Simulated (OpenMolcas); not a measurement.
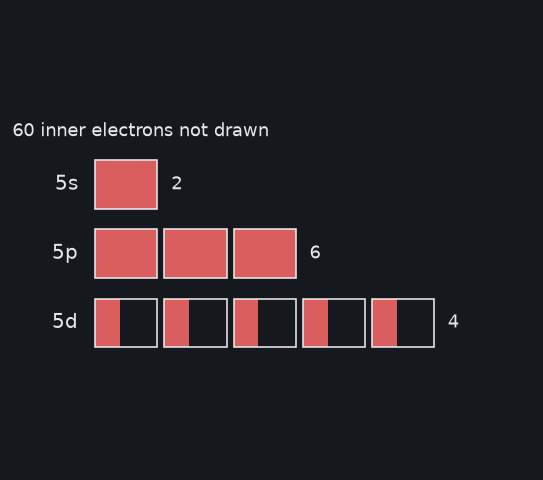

The outer shells of the leading configuration of the lowest level: a box for each of the 2l + 1 orbitals, shaded by the share of the shell that is filled, with the electron count at the right.

# Multiconfigurational calculation for Ir⁵⁺ (part 1 of 2)

System: Ir⁵⁺.
Method: state-averaged CASSCF, active space 4 electrons in the shell 5d, basis ANO-R2, X2C scalar Hamiltonian, spin-orbit coupling by RASSI with atomic mean-field integrals (OpenMolcas).

**The input**
```
&GATEWAY
Coord
1

Ir 0.0 0.0 0.0
Basis=ANO-R2
Group=XYZ
NoMove
AngMom=0.0 0.0 0.0
AMFI
&SEWARD
&RASSCF
FileOrb=start.orb
Symmetry=1
Spin=5
nActEl=4 0 0
Inactive=15 19
Ras2=5 0
CIRoot=5 5 1
SDav=5
CIMx=300
Iter=120 100
PrWF=0.3
OrbListing=Nothing
MaxOrb=0
Atom
>>> COPY $Project.JobIph JOB001
&RASSCF
FileOrb=start.orb
Symmetry=1
Spin=3
nActEl=4 0 0
Inactive=15 19
Ras2=5 0
CIRoot=45 45 1
SDav=45
CIMx=300
Iter=120 100
PrWF=0.3
OrbListing=Nothing
MaxOrb=0
Atom
CIOnly
>>> COPY $Project.JobIph JOB002
&RASSCF
FileOrb=start.orb
Symmetry=1
Spin=1
nActEl=4 0 0
Inactive=15 19
Ras2=5 0
CIRoot=50 50 1
SDav=50
CIMx=300
Iter=120 100
PrWF=0.3
OrbListing=Nothing
MaxOrb=0
Atom
CIOnly
>>> COPY $Project.JobIph JOB003
&RASSI
NrOfJobIphs=3 5 35 35
1 2 3 4 5
1 2 3 4 5 6 7 8 9 10 11 12 13 14 15 16 17 18 19 20 21 22 23 24 25 26 27
28 29 30 31 32 33 34 35
1 2 3 4 5 6 7 8 9 10 11 12 13 14 15 16 17 18 19 20 21 22 23 24 25 26 27
28 29 30 31 32 33 34 35
IphNames
JOB001
JOB002
JOB003
EJob
SpinOrbit
DIPRint=1.0
SOCoupling=1000.0
Subsets=2
MEES
Property=10
'ANGMOM' 1 'ANGMOM' 2 'ANGMOM' 3 'MLTPL  1' 1 'MLTPL  1' 2 'MLTPL  1' 3
'AMFI' 1 'AMFI' 2 'AMFI' 3 'MLTPL  2' 6
SOProperty=3
'ANGMOM' 1 'ANGMOM' 2 'ANGMOM' 3
```

The file start.orb holds starting orbitals from an earlier step. A driver script formed the levels outside the program, from RASSI's spin-orbit matrix and the active-space energies, averaged over the components of each term or state.

Launched with:
```bash
OMP_NUM_THREADS=1 MOLCAS_MEM=2252 MOLCAS_PROJECT=a pymolcas a.inp > a.log  # once for each step of the input, in one work folder
```

**Log (extracts)**
```
--- SEWARD ---
Basis set label: IR.ANO-R...8S6P5D3F1G.

      Electronic valence basis set:
      ------------------
      Associated Effective Charge  77.000000 au
      Associated Actual Charge     77.000000 au
      Nuclear Model: Finite nucleus - Gaussian distribution
        Gaussian exponent, Xi/bohr**(-2):  1.43981E+08

      Shell  nPrim  nBasis  Cartesian Spherical Contaminant
         s      25       8        X
         p      20       6        X
         d      15       5                 X
         f      10       3                 X
         g       4       1                 X
                  Relativistic X2C integrals
                  Atomic mean-field integrals
--- RASSCF ---
Wave function specifications:
      -----------------------------

      Number of closed shell electrons          68
      Number of electrons in active shells       4
      Max number of holes in RAS1 space          0
      Max nr of electrons in RAS3 space          0
      Number of inactive orbitals               34
      Number of active orbitals                  5
      Number of secondary orbitals              42
      Spin quantum number                      2.0
      State symmetry                             1
Orbital specifications:
      -----------------------

      Symmetry species                           1   2
                                                ag  au
      Frozen orbitals                            0   0
      Inactive orbitals                         15  19
      Active orbitals                            5   0
      RAS1 orbitals                              0   0
      RAS2 orbitals                              5   0
      RAS3 orbitals                              0   0
      Secondary orbitals                        22  20
      Deleted orbitals                           0   0
      Number of basis functions                 42  39
      Number of CSFs                             5
      Number of root(s) required                 5
      Iter CI   SX   CI       RASSCF       Energy    max ROT     max BLB   max BLB  Level Ln srch  Step   QN
          iter iter root      energy       change     param      element    value   shift minimum  type update
 Nr of preliminary CI iterations:   1
      Total energies have been shifted. Add               -17000.00 au
        1   1    2    0  -818.68287783    0.00E+00  -5.21E-08   17  20 2 -3.40E-07   0.00   0.00    SX    NO
        2   1    1    0  -818.68287783   -3.27E-11   0.00E+00   15  22 1  4.76E-08   0.00   0.00    SX    NO
        3   1    1    0  -818.68287783    1.09E-11   0.00E+00   15  22 1  4.76E-08   0.00   0.00    SX    NO
        4   1    1    0  -818.68287783   -7.28E-12   0.00E+00   15  22 1  4.76E-08   0.00   0.00    SX    NO
      Convergence after  4 iterations
        5   1    1    0  -818.68287783   -3.64E-12   0.00E+00   15  22 1  4.76E-08   0.00   0.00    SX    NO
      Natural orbitals and occupation numbers for root  1
      sym 1:   1.000000  -0.000000   1.000000   1.000000   1.000000
      Natural orbitals and occupation numbers for root  2
      sym 1:   1.000000   1.000000   1.000000   0.000000   1.000000
      Natural orbitals and occupation numbers for root  3
      sym 1:   1.000000   1.000000   0.000000   1.000000   1.000000
::    RASSCF root number  1 Total energy: -17818.68287783
::    RASSCF root number  2 Total energy: -17818.68287783
::    RASSCF root number  3 Total energy: -17818.68287783
::    RASSCF root number  4 Total energy: -17818.68287783
::    RASSCF root number  5 Total energy: -17818.68287783
--- RASSCF ---
Wave function specifications:
      -----------------------------

      Number of closed shell electrons          68
      Number of electrons in active shells       4
      Max number of holes in RAS1 space          0
      Max nr of electrons in RAS3 space          0
      Number of inactive orbitals               34
      Number of active orbitals                  5
      Number of secondary orbitals              42
      Spin quantum number                      1.0
      State symmetry                             1
Orbital specifications:
      -----------------------

      Symmetry species                           1   2
                                                ag  au
      Frozen orbitals                            0   0
      Inactive orbitals                         15  19
      Active orbitals                            5   0
      RAS1 orbitals                              0   0
      RAS2 orbitals                              5   0
      RAS3 orbitals                              0   0
      Secondary orbitals                        22  20
      Deleted orbitals                           0   0
      Number of basis functions                 42  39
      Number of CSFs                            45
      Number of root(s) required                45
      Iter CI   SX   CI       RASSCF       Energy    max ROT     max BLB   max BLB  Level Ln srch  Step   QN
          iter iter root      energy       change     param      element    value   shift minimum  type update
 Nr of preliminary CI iterations:   1
        1   1    0    0-17818.54813487    0.00E+00   0.00E+00   16  28 1 -8.48E-03*  0.00   0.00    SX    NO
      Natural orbitals and occupation numbers for root  1
      sym 1:   0.674384   1.156841   0.471105   0.803223   0.894448
      Natural orbitals and occupation numbers for root  2
      sym 1:   0.965660   0.627965   1.073166   0.472651   0.860557
      Natural orbitals and occupation numbers for root  3
      sym 1:   0.682463   1.162187   0.627497   0.585093   0.942761
::    RASSCF root number  1 Total energy: -17818.59333164
::    RASSCF root number  2 Total energy: -17818.59333164
::    RASSCF root number  3 Total energy: -17818.59333164
::    RASSCF root number  4 Total energy: -17818.59333164
::    RASSCF root number  5 Total energy: -17818.59333164
::    RASSCF root number  6 Total energy: -17818.59333164
::    RASSCF root number  7 Total energy: -17818.59333164
::    RASSCF root number  8 Total energy: -17818.59333164
::    RASSCF root number  9 Total energy: -17818.59333164
::    RASSCF root number 10 Total energy: -17818.59333164
::    RASSCF root number 11 Total energy: -17818.59333164
::    RASSCF root number 12 Total energy: -17818.58164483
::    RASSCF root number 13 Total energy: -17818.58164483
::    RASSCF root number 14 Total energy: -17818.58164483
::    RASSCF root number 15 Total energy: -17818.57990611
::    RASSCF root number 16 Total energy: -17818.57990611
::    RASSCF root number 17 Total energy: -17818.57990611
::    RASSCF root number 18 Total energy: -17818.57990611
::    RASSCF root number 19 Total energy: -17818.57990611
::    RASSCF root number 20 Total energy: -17818.57990611
::    RASSCF root number 21 Total energy: -17818.57990611
::    RASSCF root number 22 Total energy: -17818.57170849
::    RASSCF root number 23 Total energy: -17818.57170849
::    RASSCF root number 24 Total energy: -17818.57170849
::    RASSCF root number 25 Total energy: -17818.57170849
::    RASSCF root number 26 Total energy: -17818.57170849
::    RASSCF root number 27 Total energy: -17818.57170849
::    RASSCF root number 28 Total energy: -17818.57170849
::    RASSCF root number 29 Total energy: -17818.57170849
::    RASSCF root number 30 Total energy: -17818.57170849
--- RASSCF ---
Wave function specifications:
      -----------------------------

      Number of closed shell electrons          68
      Number of electrons in active shells       4
      Max number of holes in RAS1 space          0
      Max nr of electrons in RAS3 space          0
      Number of inactive orbitals               34
      Number of active orbitals                  5
      Number of secondary orbitals              42
      Spin quantum number                      0.0
      State symmetry                             1
Orbital specifications:
      -----------------------

      Symmetry species                           1   2
                                                ag  au
      Frozen orbitals                            0   0
      Inactive orbitals                         15  19
      Active orbitals                            5   0
      RAS1 orbitals                              0   0
      RAS2 orbitals                              5   0
      RAS3 orbitals                              0   0
      Secondary orbitals                        22  20
      Deleted orbitals                           0   0
      Number of basis functions                 42  39
      Number of CSFs                            50
      Number of root(s) required                50
      Iter CI   SX   CI       RASSCF       Energy    max ROT     max BLB   max BLB  Level Ln srch  Step   QN
          iter iter root      energy       change     param      element    value   shift minimum  type update
 Nr of preliminary CI iterations:   1
        1   1    0    0-17818.48076339    0.00E+00   0.00E+00   16  28 1 -1.27E-02*  0.00   0.00    SX    NO
      Natural orbitals and occupation numbers for root  1
      sym 1:   1.108443   0.878721   0.286514   0.760882   0.965440
      Natural orbitals and occupation numbers for root  2
      sym 1:   0.940399   1.125209   0.171788   0.899336   0.863269
      Natural orbitals and occupation numbers for root  3
      sym 1:   0.381620   0.607096   1.002854   0.850595   1.157835
::    RASSCF root number  1 Total energy: -17818.54855854
::    RASSCF root number  2 Total energy: -17818.54855854
::    RASSCF root number  3 Total energy: -17818.54855854
::    RASSCF root number  4 Total energy: -17818.54855854
::    RASSCF root number  5 Total energy: -17818.54855854
::    RASSCF root number  6 Total energy: -17818.54855854
::    RASSCF root number  7 Total energy: -17818.54855854
::    RASSCF root number  8 Total energy: -17818.54855854
::    RASSCF root number  9 Total energy: -17818.54855854
::    RASSCF root number 10 Total energy: -17818.54855854
::    RASSCF root number 11 Total energy: -17818.54855854
::    RASSCF root number 12 Total energy: -17818.54855854
::    RASSCF root number 13 Total energy: -17818.54855854
::    RASSCF root number 14 Total energy: -17818.53994472
::    RASSCF root number 15 Total energy: -17818.53994472
::    RASSCF root number 16 Total energy: -17818.53994472
::    RASSCF root number 17 Total energy: -17818.53994472
::    RASSCF root number 18 Total energy: -17818.53994472
::    RASSCF root number 19 Total energy: -17818.53994472
::    RASSCF root number 20 Total energy: -17818.53994472
::    RASSCF root number 21 Total energy: -17818.53994472
::    RASSCF root number 22 Total energy: -17818.53994472
::    RASSCF root number 23 Total energy: -17818.51704925
::    RASSCF root number 24 Total energy: -17818.50822625
::    RASSCF root number 25 Total energy: -17818.50822625
::    RASSCF root number 26 Total energy: -17818.50822625
::    RASSCF root number 27 Total energy: -17818.50822625
::    RASSCF root number 28 Total energy: -17818.50822625
::    RASSCF root number 29 Total energy: -17818.48368911
::    RASSCF root number 30 Total energy: -17818.48368911
```

(Continued in part 2.) Outcome of the run: converged.

The OpenMolcas run behind this took 17 s on one thread (processor not recorded).
